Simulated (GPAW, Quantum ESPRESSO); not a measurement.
# X-ray absorption near the C K edge of ZnNi₃C beside the emission into the same level

ZnNi₃C (space group Pm3̄m, No. 221), with a = 3.766 Å. The absorbing C atom has six Ni at 1.88 Å as nearest neighbours. GPAW gave the spectrum, with LDA and dipole transitions into the empty bands. The core level stays filled, so the final states are those of the ground state. The lines are broadened by a Gaussian of 0.9 eV full width that widens to 3.5 eV at 25 eV.

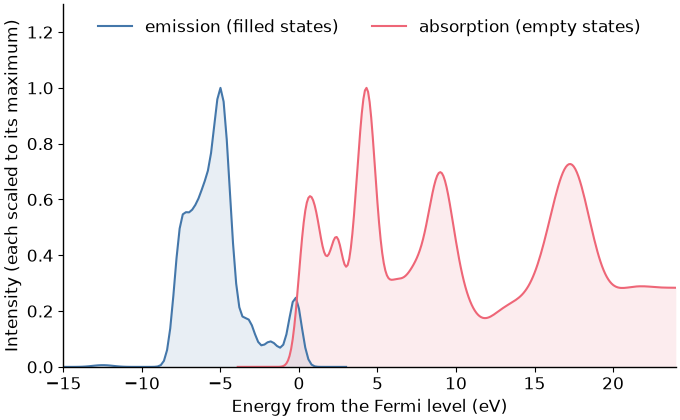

The emission is strongest 5.0 eV below the Fermi level, the absorption 4.3 eV above it. There is no gap on the mesh used, so the filled and empty parts meet. Both parts show the p character at the C atom: emission that of the filled bands, absorption that of the empty ones. Such bands belong to the neighbours as well. The run started from a magnetic order, but its moments vanished. The missing core hole would change the absorption, in the first few eV most of all. The structure is taken as given: this run doesn't tell whether it is the form that the compound takes at room conditions.

Values given without a source come from calculations.

What the underlying runs cost (LDA, spin-polarised, ZnNi3C, 5 atoms), all on 4 MPI ranks of Arm Neoverse V2, shared host:

| program | run | k-mesh | cutoff | spectrum's k-mesh | empty bands | wall time |
| --- | --- | --- | --- | --- | --- | --- |
| Quantum ESPRESSO's pw.x | SCF | 7×7×7 | 44 Ry | – | – | 15 s |
| GPAW | core-level spectrum | 9×9×9 | 500 eV | 8×8×8 | 50 | – |

[This study's Quantum ESPRESSO runs used version 7.5.]
